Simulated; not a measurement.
# Geometry relaxation, with input and output: Si₃NH₉ClF (part 1 of 2)

Si₃NH₉ClF, computed with RKS PBE0-D4/def2-SVP.

The input holds or restrains some coordinates. Figures and captions count atoms from 1; the log counts them from 0 in places.

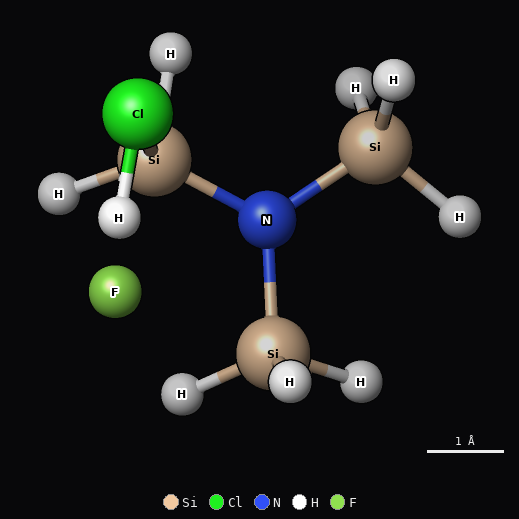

*The input geometry (ball-and-stick view, seen at a tilt).*

Bond lengths as drawn: Cl–H 1.40 Å, Cl–Si 2.33 Å, H–Si 1.45 to 1.47 Å and N–Si 1.71 to 1.78 Å.

### Key numbers

- outcome: converged under the restraints of the input
- total energy: −40477.7751 eV
- mean-field energy: −40477.3689 eV
- dispersion energy: −0.4062 eV
- SCF solution under orbital rotations: stable
- largest force (length of the vector) at the end, held atoms and coordinates included: 2.342 eV/Å
- dipole moment: 1.66 D
- hardware: 4 CPU threads, shared host
- wall time: 1.7 min (CPU time 3.5 min)
- peak memory: 0.45 GiB

### Input file
```yaml
crystal:
  periodic: [false, false, false]
  atoms:
    - {symbol: Si, position_ang: [0.466200, 1.321600, 0.449200]}
    - {symbol: Cl, position_ang: [2.757200, 0.924900, 0.492500]}
    - {symbol: N, position_ang: [-0.359300, -0.012200, -0.235900]}
    - {symbol: Si, position_ang: [-0.970300, -1.302600, 0.820400]}
    - {symbol: Si, position_ang: [-0.536400, -0.100800, -1.974600]}
    - {symbol: H, position_ang: [2.181800, 0.179500, 1.528100]}
    - {symbol: F, position_ang: [1.016200, -0.077200, 2.084900]}
    - {symbol: H, position_ang: [0.037000, 2.007400, 1.647900]}
    - {symbol: H, position_ang: [0.639200, 2.295000, -0.636200]}
    - {symbol: H, position_ang: [-1.512700, -0.678100, 2.017300]}
    - {symbol: H, position_ang: [0.092100, -2.278700, 1.036300]}
    - {symbol: H, position_ang: [-2.063300, -1.920100, 0.061400]}
    - {symbol: H, position_ang: [-1.268800, -1.320700, -2.288900]}
    - {symbol: H, position_ang: [0.792900, -0.128900, -2.594100]}
    - {symbol: H, position_ang: [-1.271800, 1.090900, -2.408300]}
basis:
  gaussian: {orbitals: def2-SVP}
hamiltonian: {xc: pbe0, dispersion: d4}
relax: {f_tol: 0.04, max_steps: 150, escape_saddle: false, constraints: [{distance: [0, 6]}, {distance: [1, 5]}, {distance: [0, 1]}, {distance: [5, 6]}]}
```

Command:
```bash
dft run in.yaml --threads 4 --pin off --events-out ev --progress --plain --max-ram 66560MiB --backend cpu
```

### The program's output
```
Functional definition: PBE0
  name "PBE0"
  cite "Adamo & Barone, J. Chem. Phys. 110, 6158 (1999) doi:10.1063/1.478522"
  cite "Perdew, Burke & Ernzerhof, Phys. Rev. Lett. 77, 3865 (1996) doi:10.1103/PhysRevLett.77.3865"
  parent pbe
  parameter a = 0.25
  parameter kappa = 0.804
  parameter beta = 0.06672455060314922
  exchange = (1 - a)*pbe_x(kappa = kappa, mu = beta*pi^2/3) + a*exact_x
  correlation = pbe_c(beta = beta)
1487 factors; integrals over basis functions are off by at most 5.1e-4 eV
mean field evaluation 1: about -40471.1042 eV, gradient 5.6e1 eV
mean field evaluation 2: about -40457.2192 eV, gradient 9.7e1 eV
mean field evaluation 4: about -40477.1576 eV, gradient 2.0e0 eV
mean field evaluation 8: about -40477.1813 eV, gradient 1.9e-1 eV
mean field evaluation 16: about -40477.1813 eV, gradient 2.4e-5 eV
mean field -40477.18132871 eV, -1487.5089774112 hartree, gradient 2.4e-5 eV, S^2 0.000000; 0 other end points of the search recorded, 0 dependent functions left out
the calculation of the forces begins
reference -40477.18136059 eV, -1487.5089785826 hartree; 42, 42 occupied and 103, 103 virtual orbitals, 1487 factors
relax step   1: F+E_penalty+E_count = -40477.59370998 eV  Δ(F+E_penalty+E_count) = +0.000e0 eV  max|allowed force component| = 6.515e-1 eV/Å  Δτ_max = 0.0000 Å  (27 SCF iters, accepted)
  distance Si 0 - F 6 held at 2.221409 Å   reaction = +5.9437e-1 eV/Å
  distance Cl 1 - H 5 held at 1.399705 Å   reaction = -1.3807e0 eV/Å
  distance Si 0 - Cl 1 held at 2.325495 Å   reaction = +1.5455e-1 eV/Å
  distance H 5 - F 6 held at 1.317021 Å   reaction = +1.3039e0 eV/Å
these checks for a lower state are left out or cut short: starts, cluster_reference, orbital_swaps, neighbouring_geometries, increment
1487 factors; integrals over basis functions are off by at most 5.4e-4 eV
mean field -40477.31581164 eV, -1487.5139195678 hartree, gradient 1.2e-5 eV, S^2 0.000000; 0 other end points of the search recorded, 0 dependent functions left out
[... from here on the field's lines of each further geometry are left out, up to the last ...]
relax step   2: F+E_penalty+E_count = -40477.72433931 eV  Δ(F+E_penalty+E_count) = -1.306e-1 eV  max|allowed force component| = 2.195e-1 eV/Å  Δτ_max = 0.1038 Å  (29 SCF iters, accepted)
relax step   3: F+E_penalty+E_count = -40477.73612200 eV  Δ(F+E_penalty+E_count) = -1.178e-2 eV  max|allowed force component| = 1.167e-1 eV/Å  Δτ_max = 0.0401 Å  (30 SCF iters, accepted)
relax step   4: F+E_penalty+E_count = -40477.73959161 eV  Δ(F+E_penalty+E_count) = -3.470e-3 eV  max|allowed force component| = 5.961e-2 eV/Å  Δτ_max = 0.0314 Å  (30 SCF iters, accepted)
relax step   5: F+E_penalty+E_count = -40477.74098803 eV  Δ(F+E_penalty+E_count) = -1.396e-3 eV  max|allowed force component| = 6.946e-2 eV/Å  Δτ_max = 0.0481 Å  (29 SCF iters, accepted)
relax step   6: F+E_penalty+E_count = -40477.74422782 eV  Δ(F+E_penalty+E_count) = -3.240e-3 eV  max|allowed force component| = 3.803e-2 eV/Å  Δτ_max = 0.0546 Å  (29 SCF iters, accepted)
relax step   7: F+E_penalty+E_count = -40477.74611990 eV  Δ(F+E_penalty+E_count) = -1.892e-3 eV  max|allowed force component| = 5.124e-2 eV/Å  Δτ_max = 0.0595 Å  (29 SCF iters, accepted)
relax step   8: F+E_penalty+E_count = -40477.74794762 eV  Δ(F+E_penalty+E_count) = -1.828e-3 eV  max|allowed force component| = 8.430e-2 eV/Å  Δτ_max = 0.1039 Å  (29 SCF iters, accepted)
relax step   9: F+E_penalty+E_count = -40477.74938532 eV  Δ(F+E_penalty+E_count) = -1.438e-3 eV  max|allowed force component| = 7.959e-2 eV/Å  Δτ_max = 0.0400 Å  (29 SCF iters, accepted)
relax step  10: F+E_penalty+E_count = -40477.75210391 eV  Δ(F+E_penalty+E_count) = -2.719e-3 eV  max|allowed force component| = 9.698e-2 eV/Å  Δτ_max = 0.1182 Å  (29 SCF iters, accepted)
relax step  11: F+E_penalty+E_count = -40477.75331746 eV  Δ(F+E_penalty+E_count) = -1.214e-3 eV  max|allowed force component| = 1.554e-1 eV/Å  Δτ_max = 0.0954 Å  (29 SCF iters, accepted)
relax step  12: F+E_penalty+E_count = -40477.75522523 eV  Δ(F+E_penalty+E_count) = -1.908e-3 eV  max|allowed force component| = 1.278e-1 eV/Å  Δτ_max = 0.0489 Å  (30 SCF iters, accepted)
relax step  13: F+E_penalty+E_count = -40477.75944368 eV  Δ(F+E_penalty+E_count) = -4.218e-3 eV  max|allowed force component| = 9.786e-2 eV/Å  Δτ_max = 0.1173 Å  (28 SCF iters, accepted)
relax step  14: F+E_penalty+E_count = -40477.76053147 eV  Δ(F+E_penalty+E_count) = -1.088e-3 eV  max|allowed force component| = 2.441e-1 eV/Å  Δτ_max = 0.1952 Å  (28 SCF iters, accepted)
relax step  15: F+E_penalty+E_count = -40477.76460645 eV  Δ(F+E_penalty+E_count) = -4.075e-3 eV  max|allowed force component| = 1.233e-1 eV/Å  Δτ_max = 0.0280 Å  (30 SCF iters, accepted)
relax step  16: F+E_penalty+E_count = -40477.76930572 eV  Δ(F+E_penalty+E_count) = -4.699e-3 eV  max|allowed force component| = 8.075e-2 eV/Å  Δτ_max = 0.0949 Å  (29 SCF iters, accepted)
relax step  17: F+E_penalty+E_count = -40477.77130264 eV  Δ(F+E_penalty+E_count) = -1.997e-3 eV  max|allowed force component| = 1.546e-1 eV/Å  Δτ_max = 0.1673 Å  (29 SCF iters, accepted)
relax step  18: F+E_penalty+E_count = -40477.77334096 eV  Δ(F+E_penalty+E_count) = -2.038e-3 eV  max|allowed force component| = 1.193e-1 eV/Å  Δτ_max = 0.0175 Å  (24 SCF iters, accepted)
relax step  19: F+E_penalty+E_count = -40477.77425485 eV  Δ(F+E_penalty+E_count) = -9.139e-4 eV  max|allowed force component| = 5.187e-2 eV/Å  Δτ_max = 0.0376 Å  (30 SCF iters, accepted)
the calculation of the forces begins
reference -40477.36886632 eV, -1487.5158692912 hartree; 42, 42 occupied and 103, 103 virtual orbitals, 1487 factors
relax step  20: F+E_penalty+E_count = -40477.77503827 eV  Δ(F+E_penalty+E_count) = -7.834e-4 eV  max|allowed force component| = 1.874e-2 eV/Å  Δτ_max = 0.0528 Å  (29 SCF iters, accepted)
  distance Si 0 - F 6 held at 2.221409 Å   reaction = +3.4016e-1 eV/Å
  distance Cl 1 - H 5 held at 1.399705 Å   reaction = -1.2197e0 eV/Å
  distance Si 0 - Cl 1 held at 2.325495 Å   reaction = +2.2562e-2 eV/Å
  distance H 5 - F 6 held at 1.317021 Å   reaction = +1.2464e0 eV/Å
1487 factors; integrals over basis functions are off by at most 5.6e-4 eV
mean field evaluation 160: about -40477.3688 eV, gradient 6.2e-2 eV
```

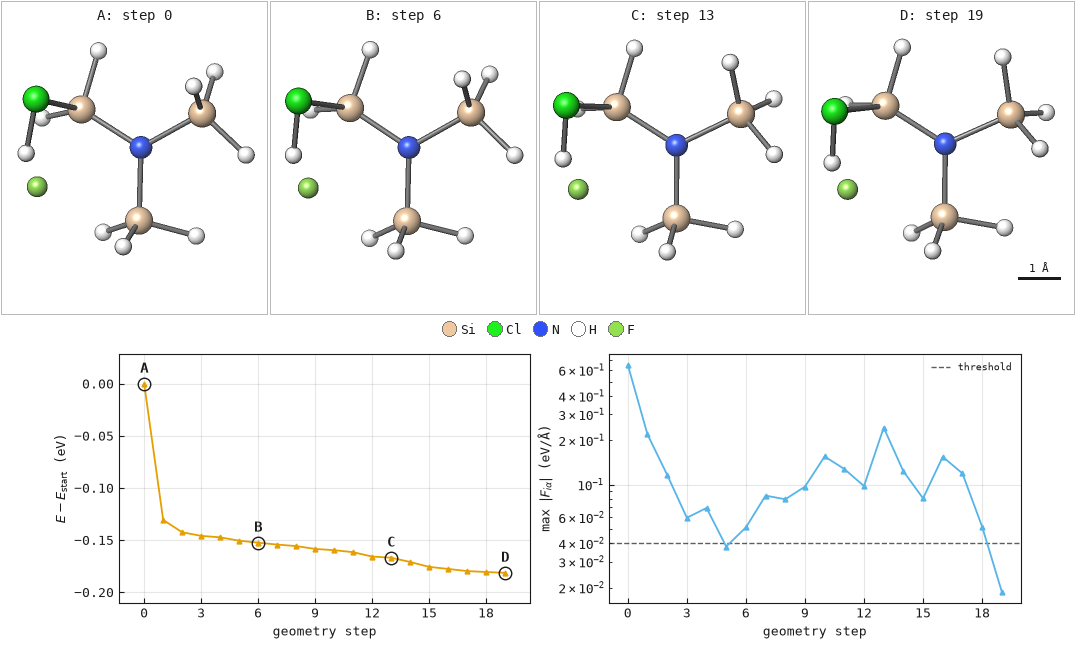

*Frames of the restrained relaxation (ball-and-stick view, seen at a tilt) above the curves, on which the letters mark them (the first geometry is step 0 here and step 1 in the log).*

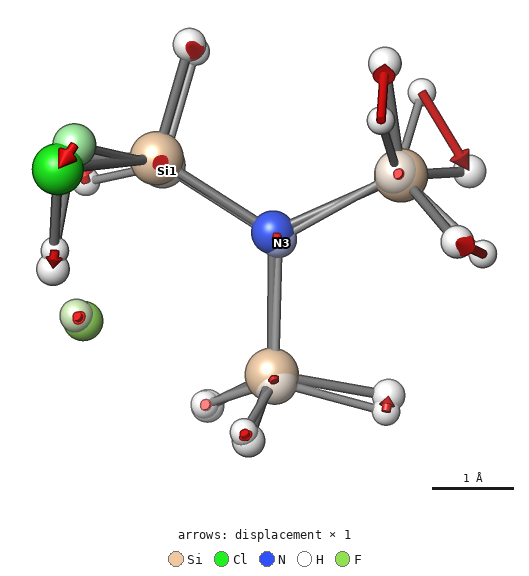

*Start (faint) and end (solid) with the displacements as red arrows, at true length (ball-and-stick view, seen at a tilt). The two geometries are laid on each other by the best rigid fit.*

The energy falls by 0.181 eV in 19 geometry steps. Largest force component left free by the constraints: 0.65 eV/Å at the start, 0.019 eV/Å at the end. The largest move after the best rigid fit is that of H15, 1.18 Å. By element the largest moves are H 1.18 Å, Cl 0.39 Å, Si 0.24 Å, F 0.17 Å, N 0.11 Å. Among the contacts that change: Si4–H12 1.467 → 1.505 Å, Si1–H8 1.446 → 1.479 Å, Si4–H10 1.455 → 1.485 Å, Si4–H11 1.459 → 1.488 Å. Among the angles that change: N3–Si4–H10 107.8° → 113.4°, Si4–N3–Si5 121.3° → 115.7°, N3–Si4–H11 108.9° → 113.8°. (Atoms are counted from 1 in the order of the input.)

```
mean field -40477.36883414 eV, -1487.5158681088 hartree, gradient 1.0e-5 eV, S^2 0.000000; 1 other end points of the search recorded, 0 dependent functions left out
the calculation of the forces begins
reference -40477.36886632 eV, -1487.5158692912 hartree; 42, 42 occupied and 103, 103 virtual orbitals, 1487 factors
Total energy: -40477.77507045 eV, -1487.5307970175 hartree
Atom 0 at     0.706695     1.312629     0.390845 Å, force     0.053507    -0.204545     0.272434 eV/Å
Atom 1 at     2.908923     0.666785     0.766348 Å, force     0.702494     0.565885    -0.810007 eV/Å
Atom 2 at    -0.285487     0.072684    -0.237949 Å, force    -0.008918     0.001896    -0.018743 eV/Å
Atom 3 at    -0.989129    -1.184027     0.820320 Å, force    -0.015503    -0.014253     0.012652 eV/Å
Atom 4 at    -0.649154    -0.083065    -1.961136 Å, force     0.016939     0.002067     0.000973 eV/Å
Atom 5 at     2.084876     0.016486     1.692216 Å, force    -1.896341    -0.671101     1.198609 eV/Å
Atom 6 at     0.838665    -0.096580     2.102969 Å, force     1.158944     0.331786    -0.650359 eV/Å
Atom 7 at     0.313741     2.212771     1.496099 Å, force     0.001419    -0.007234    -0.001732 eV/Å
Atom 8 at     1.098145     2.156759    -0.775123 Å, force    -0.007748    -0.008632     0.002742 eV/Å
Atom 9 at    -1.640409    -0.633222     2.036447 Å, force     0.006218    -0.003391    -0.009194 eV/Å
Atom 10 at    -0.074658    -2.327154     1.085813 Å, force    -0.001354     0.007384    -0.002924 eV/Å
Atom 11 at    -2.086429    -1.728978    -0.053413 Å, force     0.004658     0.000161     0.003419 eV/Å
Atom 12 at    -0.394534    -1.487672    -2.398725 Å, force    -0.002539     0.007992    -0.001167 eV/Å
Atom 13 at     0.242363     0.842075    -2.720638 Å, force    -0.009392    -0.006339     0.005813 eV/Å
Atom 14 at    -2.073608     0.260508    -2.244073 Å, force    -0.002384    -0.001676    -0.002515 eV/Å
Dipole moment:     0.192751     0.210218    -0.195288 e Å
```

### Trajectory as extended XYZ (Å, eV, eV/Å), 20 frames, from step=1 to step=20
```
15
Properties=species:S:1:pos:R:3:forces:R:3 step=1 energy=-40477.59371
Si    0.4662    1.3216    0.4492    0.4370  -1.0522   0.2049
Cl    2.7572    0.9249    0.4925    0.6627   0.7778  -0.9512
N    -0.3593   -0.0122   -0.2359   -0.0348   0.2036   0.3720
Si   -0.9703   -1.3026    0.8204    0.5141   0.4935  -0.2887
Si   -0.5364   -0.1008   -1.9746    0.1065   0.3233   0.4038
H     2.1818    0.1795    1.5281   -1.8589  -0.9394   1.4568
F     1.0162   -0.0772    2.0849    1.0591   0.3937  -0.8395
H     0.0370    2.0074    1.6479   -0.2601   0.4569   0.4161
H     0.6392    2.2950   -0.6362   -0.0027   0.3131  -0.3941
H    -1.5127   -0.6781    2.0173   -0.2596   0.0678   0.6126
H     0.0921   -2.2787    1.0363    0.2061  -0.5773   0.2092
H    -2.0633   -1.9201    0.0614   -0.4269  -0.2985  -0.2301
H    -1.2688   -1.3207   -2.2889   -0.3143  -0.5223  -0.2161
H     0.7929   -0.1289   -2.5941    0.4344   0.0022  -0.3498
H    -1.2718    1.0909   -2.4083   -0.2626   0.3579  -0.4059
15
Properties=species:S:1:pos:R:3:forces:R:3 step=2 energy=-40477.72434
Si    0.4915    1.3231    0.4556    0.1361  -0.3482   0.3105
Cl    2.7851    0.9446    0.5204    0.5196   0.7305  -0.8737
N    -0.3759    0.0095   -0.2167    0.0548  -0.0939   0.2195
Si   -0.9520   -1.3077    0.8401    0.0618   0.0575   0.0203
Si   -0.5357   -0.0674   -1.9683   -0.0420   0.1036  -0.0971
H     2.1701    0.1698    1.5106   -1.7366  -0.9888   1.5131
F     1.0136   -0.0983    2.0809    1.0112   0.5915  -1.0251
H     0.0220    2.0940    1.6178    0.0101   0.0526   0.1318
H     0.6538    2.2874   -0.6655    0.0412   0.0492  -0.1461
H    -1.5135   -0.7509    2.0913   -0.0158   0.0244   0.1193
H     0.0577   -2.3674    1.0753    0.0750  -0.0717   0.0018
H    -2.0721   -1.9432    0.0934   -0.1195  -0.0301  -0.1216
H    -1.2664   -1.3074   -2.3168   -0.0820  -0.1501  -0.0146
H     0.7999   -0.0970   -2.6233    0.1373   0.0121  -0.0198
H    -1.2781    1.1110   -2.4949   -0.0512   0.0614  -0.0184
15
Properties=species:S:1:pos:R:3:forces:R:3 step=3 energy=-40477.73612
Si    0.4911    1.3326    0.4460    0.1620  -0.3371   0.3276
Cl    2.7840    0.9561    0.5397    0.5403   0.7355  -0.8666
N    -0.3680    0.0042   -0.2107   -0.0123   0.0189   0.1004
Si   -0.9489   -1.3136    0.8446    0.0163   0.0006   0.0423
Si   -0.5404   -0.0645   -1.9658   -0.0044  -0.0038  -0.1167
H     2.1577    0.1738    1.5168   -1.7541  -0.9927   1.4697
F     0.9933   -0.0997    2.0681    1.0511   0.5773  -0.9256
H     0.0393    2.1090    1.6219    0.0319   0.0098  -0.0509
H     0.6689    2.2774   -0.7012   -0.0243  -0.0216   0.0214
H    -1.5005   -0.7688    2.1144    0.0061  -0.0266  -0.0296
H     0.0568   -2.3894    1.0683   -0.0130   0.0156  -0.0264
H    -2.0795   -1.9307    0.0779    0.0064   0.0250   0.0099
H    -1.2695   -1.3180   -2.3116    0.0150   0.0149   0.0063
H     0.8071   -0.0840   -2.6155   -0.0193   0.0111   0.0126
H    -1.2916    1.1156   -2.4927   -0.0016  -0.0268   0.0255
15
Properties=species:S:1:pos:R:3:forces:R:3 step=4 energy=-40477.73959
Si    0.5001    1.3298    0.4375    0.1117  -0.2917   0.3548
Cl    2.7928    0.9633    0.5690    0.5322   0.7323  -0.8916
N    -0.3729    0.0057   -0.2090    0.0382   0.0190   0.0531
Si   -0.9462   -1.3160    0.8454   -0.0272  -0.0036   0.0138
Si   -0.5471   -0.0642   -1.9668   -0.0052  -0.0130  -0.0596
H     2.1545    0.1780    1.5359   -1.7738  -0.9941   1.4393
F     0.9820   -0.1010    2.0670    1.0681   0.5719  -0.8972
H     0.0606    2.1253    1.6055    0.0226  -0.0100  -0.0420
H     0.6721    2.2664   -0.7180    0.0175  -0.0376   0.0182
H    -1.4956   -0.7843    2.1218    0.0169  -0.0244  -0.0332
H     0.0584   -2.3973    1.0503   -0.0175   0.0261  -0.0189
H    -2.0839   -1.9206    0.0765    0.0236   0.0126   0.0273
H    -1.2676   -1.3242   -2.3118    0.0305   0.0326   0.0080
H     0.8027   -0.0712   -2.6141   -0.0409   0.0085   0.0110
H    -1.3099    1.1103   -2.4891    0.0035  -0.0286   0.0171
15
Properties=species:S:1:pos:R:3:forces:R:3 step=5 energy=-40477.74099
Si    0.5087    1.3245    0.4346    0.1414  -0.3046   0.3139
Cl    2.8000    0.9533    0.5763    0.5349   0.7334  -0.8609
N    -0.3673    0.0041   -0.2101    0.0007  -0.0108   0.0224
Si   -0.9505   -1.3138    0.8431   -0.0096  -0.0078   0.0012
Si   -0.5511   -0.0639   -1.9678   -0.0062  -0.0079  -0.0114
H     2.1561    0.2014    1.5658   -1.7761  -1.0692   1.3731
F     0.9777   -0.1091    2.0654    1.0879   0.6683  -0.8277
H     0.0708    2.1289    1.5955    0.0205  -0.0045  -0.0149
H     0.6929    2.2518   -0.7256    0.0072  -0.0183   0.0146
H    -1.4925   -0.7845    2.1224    0.0080  -0.0127  -0.0220
H     0.0460   -2.4030    1.0404   -0.0092   0.0154  -0.0127
H    -2.0940   -1.9062    0.0748    0.0093   0.0058   0.0207
H    -1.2370   -1.3415   -2.3114    0.0157   0.0064  -0.0006
H     0.7916   -0.0299   -2.6246   -0.0108   0.0075   0.0047
H    -1.3512    1.0882   -2.4786   -0.0135  -0.0010  -0.0004
```

Hardware used: 4 threads of AMD EPYC 7R13. The machine was shared with other jobs. The program was a development build.
